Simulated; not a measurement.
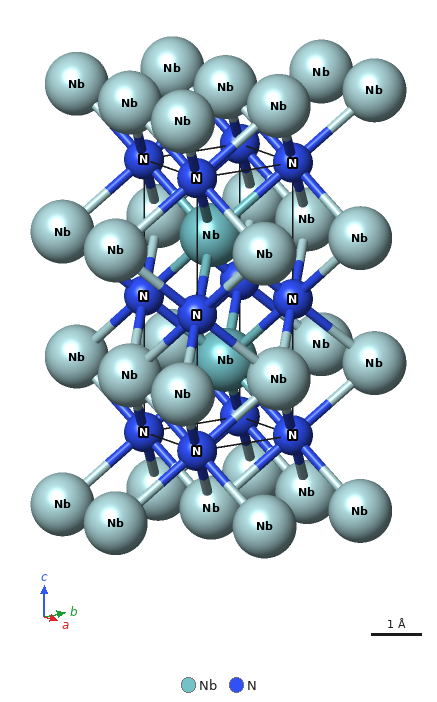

The input geometry (ball-and-stick view of the cell of the calculation, seen slightly off an axis; neighbours outside the cell are drawn fainter). Near neighbours in the crystal (not all of them lie inside the picture): Nb has 6 N at 2.25 Å; N has 6 Nb at 2.25 Å.

## Run report: NbN, single-point calculation

The run: single-point calculation of NbN (P6₃/mmc, 4 atoms in the cell). Method and program: DFT PBE, scalar-relativistic, plane waves, PAW, PAW set soft_1, no spin polarisation.

The structure derives from an entry of the Crystallography Open Database.

### Input file
```yaml
crystal:
  lattice:
    - [3.0529, 0.0, 0.0]
    - [-1.52645, 2.6438889552, 0.0]
    - [0.0, 0.0, 5.5685240649]
  atoms:
    - { symbol: Nb, position: [0.3333333333, 0.6666666667, 0.25] }
    - { symbol: Nb, position: [0.6666666667, 0.3333333333, 0.75] }
    - { symbol: "N", position: [0.0, 0.0, 0.0] }
    - { symbol: "N", position: [0.0, 0.0, 0.5] }
basis:
  ecutwfc: 520.0
kpoints:
  mp_grid: { grid: [15, 15, 8] }
hamiltonian:
  xc: pbe
  pseudopotentials: { kind: paw, paw: { folder: soft_1 } }
scf:
  occupations: { method: gaussian, width: 0.15 }
output:
  forces: true
  stress: true
  eigenvalues: true
  write_density: true
  write_potential: true
  elf: true
  volumetric_format: npy
```

Command:
```bash
dft run input.yaml --threads 2 --pin off --max-ram 4096MiB --backend cpu --events-out ev --progress --plain --runs-dir out
```

### Log
```
Engine: dft, aarch64-unknown-linux-gnu
Pseudopotentials: kind: paw
Pseudopotential: Nb, paw, valence charge 13, recommended cutoff 420 eV (normal), [file]
Pseudopotential: N, paw, valence charge 5, recommended cutoff 420 eV (normal), [file]
Functional definition: PBE
  parameter kappa = 0.804
  parameter beta = 0.06672455060314922
  exchange = pbe_x(kappa = kappa, mu = beta*pi^2/3)
  correlation = pbe_c(beta = beta)
Crystal: 4 atoms, lattice volume = 44.947 Å³
Basis set: ecut = 520 eV, 1221 PW (Γ), exchange–correlation on 48×48×90 points (8 copies of the dense FFT grid, shifted against one another)
Bands: 22, of which v1, the nominal top of the filled ones, is band 18 counted from 1 (17 counted from 0)
Symmetry: 24 space group operations
Space group: P63/mmc (ITA 194), of the structure as read, at distance tolerance 3.6e-5 Å
k-points: 135 of 1800
Non-local potential: Nb, projectors of the file, l = 0: 3, l = 1: 2, l = 2: 2, l = 3: 1
Non-local potential: N, projectors of the file, l = 0: 2, l = 1: 2, l = 2: 1
PAW form: soft (Blöchl's): semilocal exchange-correlation on the pseudo side does not see the compensation charge
PAW one-centre angular grid: Nb, 590 points (default); XC on 64 Gauss nodes
PAW one-centre angular grid: N, 110 points (default); XC on 64 Gauss nodes
Initial density: superposition of atomic densities (chi_scale 0.1, normalization cell, long waves kept (reshape's long-wave potential 0.00 eV rms))
Initial wavefunctions: pseudopotential atomic-orbital guess
Functional: x = pbe(κ = 0.804, μ = 0.2195149727645171), c = pbe(β = 0.06672455060314922)
SCF iter   1: F=—  HF=-9878.440453 eV  |F-HF|=—  |Δ(HF+E_count)|=         —  Δρ=1.01e-1  dr2=6.03e0  ethr=3.10e-3  ⟨swp⟩=5.0  Hψ=12372  notcnv=0
preconditioner: auto → Kerker (q_TF=auto, 2.629 Å⁻¹)  [metal: Δε(μ)=0.037 eV  Ē_g=9.641 eV  σ=0.150 eV  W_gap=0.14  n_scr=10 (ndim 8)  ℏωp=24.8 eV  f_vac=0.000  D(μ)=0.91/eV (n_scr^D=2)]
SCF iter   2: F=—  HF=-9877.126042 eV  |F-HF|=—  |Δ(HF+E_count)|=    1.31e0  Δρ=4.29e-2  dr2=5.28e-1  ethr=3.10e-3  ⟨swp⟩=2.3  Hψ=5993  notcnv=0
SCF iter   3: F=—  HF=-9877.026560 eV  |F-HF|=—  |Δ(HF+E_count)|=   9.95e-2  Δρ=2.17e-2  dr2=1.27e-1  ethr=1.47e-3  ⟨swp⟩=2.1  Hψ=4481  notcnv=0
SCF iter   4: F=—  HF=-9877.007292 eV  |F-HF|=—  |Δ(HF+E_count)|=   1.93e-2  Δρ=2.03e-3  dr2=1.02e-3  ethr=3.53e-4  ⟨swp⟩=2.4  Hψ=5155  notcnv=0
SCF iter   5: F=—  HF=-9877.007616 eV  |F-HF|=—  |Δ(HF+E_count)|=   3.25e-4  Δρ=4.03e-4  dr2=6.86e-5  ethr=2.84e-6  ⟨swp⟩=2.3  Hψ=5287  notcnv=0
SCF iter   6: F=—  HF=-9877.007616 eV  |F-HF|=—  |Δ(HF+E_count)|=   5.85e-7  Δρ=7.84e-5  dr2=2.55e-6  ethr=1.90e-7  ⟨swp⟩=2.9  Hψ=5096  notcnv=0
SCF iter   7: F=—  HF=-9877.007616 eV  |F-HF|=—  |Δ(HF+E_count)|=   2.67e-7  Δρ=1.84e-5  dr2=1.22e-7  ethr=7.09e-9  ⟨swp⟩=2.6  Hψ=5054  notcnv=0
SCF iter   8: F=-9877.007616 eV  HF=-9877.007616 eV  |F-HF|=2.04e-9  |Δ(HF+E_count)|=   5.71e-9  Δρ=2.95e-6  dr2=4.08e-9  ethr=2.78e-10  ⟨swp⟩=8.3  Hψ=17591  notcnv=0
SCF 1 converged in 8 iterations: F = -9877.007616 eV  dr2 = 4.08e-9
  greatest PAW one-centre occupation: 0.998 electrons in one spin orbital (limit 2), on the Nb atom at site 1 (counted from 0), in its partial waves of l = 0
SCF converged after 8 iterations
Free energy (F): -9877.007616 eV
Harris-Foulkes:  -9877.007616 eV  (|F-HF|=2.04e-9)
Internal energy: -9876.996414 eV  (E = F + TS)
E sigma→0 (E₀):  -9877.002015 eV
Entropy (-TS):   -0.011202 eV (-2.800 meV/atom)
Fermi energy:    18.997820 eV
--- Per-component energies (eV) ---
  E_band       = -63.467670
  E_kinetic    = 999.781133
  E_local      = -1408.112189  (includes V_loc(G=0)·N_el)
  E_nonlocal   = 255.579881
  E_hartree    = 457.248958
  E_xc         = -450.640713
  E_vxc        = -552.578552  (∫ρ·V_xc dr)
  E_paw        = -6418.253059  (= ΣΔE_a)
  E_vpaw       = -272.635590  (= ΣTr[D̂ρ^β])
  E_aug_tail   = -0.000015  (compensation charges beyond the density's cutoff)
  E_ewald      = -3312.600409
  E_smearing   = -0.011202  (= −TS)
  E_closure    = 0.000000  (closes the sum)
  Σ components = -9877.007616   (vs F -9877.007616, Δ=0.00e0)
--- Forces (eV/Å), atoms counted from 1 ---
  atom   1  Nb     0.00000000    -0.00000000     0.00000000
  atom   2  Nb    -0.00000000     0.00000000     0.00000000
  atom   3  N      0.00000000     0.00000000     0.00000000
  atom   4  N      0.00000000     0.00000000    -0.00000000
  max |Σ_I F_I| component: 9.25e-18 eV/Å
--- Stress (GPa, compression-positive) ---
      -16.270118      -0.000000       0.000000
        0.000000     -16.270118      -0.000000
        0.000000      -0.000000      -6.740030
  P = ⅓ Tr σ = -13.0934 GPa (-130.934 kbar)
--- Band table (eV; the first three rows and the last of 135) ---
  k-point 0: bands = ["-37.1582", "-37.0919", "-13.7413", "-13.0578", "-12.7781", "-12.7781", "-12.7411", "-12.7411", "1.9137", "4.1897", "10.5092", "13.9033", "13.9033", "14.9826", "14.9826", "16.4454", "16.4730", "17.9714", "17.9714", "19.1145", "19.1145", "19.6201"]
  k-point 1: bands = ["-37.1557", "-37.0945", "-13.7168", "-13.0855", "-12.7767", "-12.7767", "-12.7425", "-12.7425", "1.9860", "4.0769", "10.6732", "13.9185", "13.9185", "14.8906", "14.8906", "15.5272", "17.2908", "18.1407", "18.1407", "19.2050", "19.2050", "19.6025"]
  k-point 2: bands = ["-37.1485", "-37.1017", "-13.6463", "-13.1635", "-12.7727", "-12.7727", "-12.7465", "-12.7465", "2.1953", "3.7753", "11.1311", "13.9694", "13.9694", "14.5453", "14.6744", "14.6744", "17.9975", "18.5747", "18.5747", "19.4420", "19.4420", "19.5313"]
  k-point 134: bands = ["-37.0075", "-37.0075", "-13.4044", "-13.4044", "-13.3895", "-13.3895", "-13.0798", "-13.0798", "3.6121", "3.6121", "11.4651", "11.4651", "13.2255", "13.2255", "14.1482", "14.1482", "18.3148", "18.3148", "20.4084", "20.4084", "22.1952", "22.1952"]
```

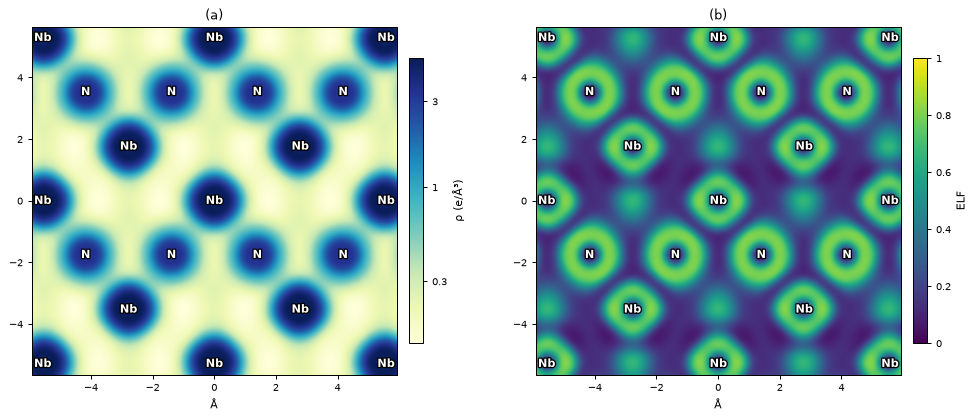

(a) valence charge density (pseudo); (b) electron localisation function on the (110) plane of the conventional cell. Atoms in the plane: Nb and N. Nb–N (2.25 Å): ρ is about 0.52 e/Å³ halfway; the ELF is about 0.20 at the midpoint (a polar contact without a shared pair, in a metal). Away from the nuclei the density in this plane falls to 0.14 e/Å³ at its lowest. The strong features right at Nb lie inside the PAW spheres (semicore, d or f shells) and say nothing about bonding. In a PAW calculation such maps are meaningful between the atoms, not at the nuclei.

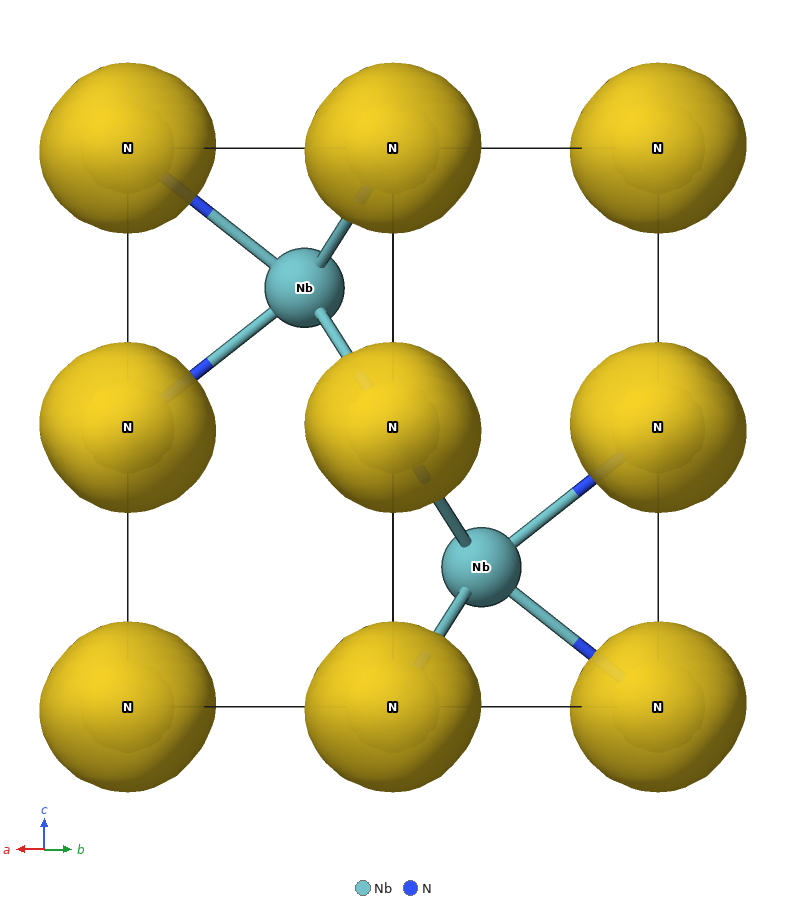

Isosurface of the ELF at 0.7 (yellow), seen along [110]. Only the valence region is drawn (cores and ρ < 0.01 e/Å³ removed). Sticks mark near contacts. The outline is the cell set on symmetry axes. Along the contacts the grid gives the following. Nb–N (2.25 Å): the ELF is about 0.20 at the midpoint (no shared pair; the contact is polar).

### Summary

```json
{"quantity": "outcome", "value": "converged"}
{"quantity": "space group (tolerance 0.01 Å)", "value": "P6₃/mmc (194)"}
{"quantity": "electrons treated", "value": "36"}
{"quantity": "free energy", "value": "−9877.0076 eV"}
{"quantity": "Fermi energy", "value": "18.998 eV"}
{"quantity": "gap on the k-point mesh", "value": "none (metallic)"}
{"quantity": "pressure", "value": "−13.09 GPa"}
{"quantity": "largest force (length of the vector)", "value": "under 0.001 eV/Å"}
{"quantity": "hardware", "value": "2 threads of Arm Neoverse N1, 98 GiB of memory available, shared host"}
{"quantity": "wall time", "value": "11 s (CPU time 21 s)"}
{"quantity": "peak memory", "value": "0.41 GiB"}
```
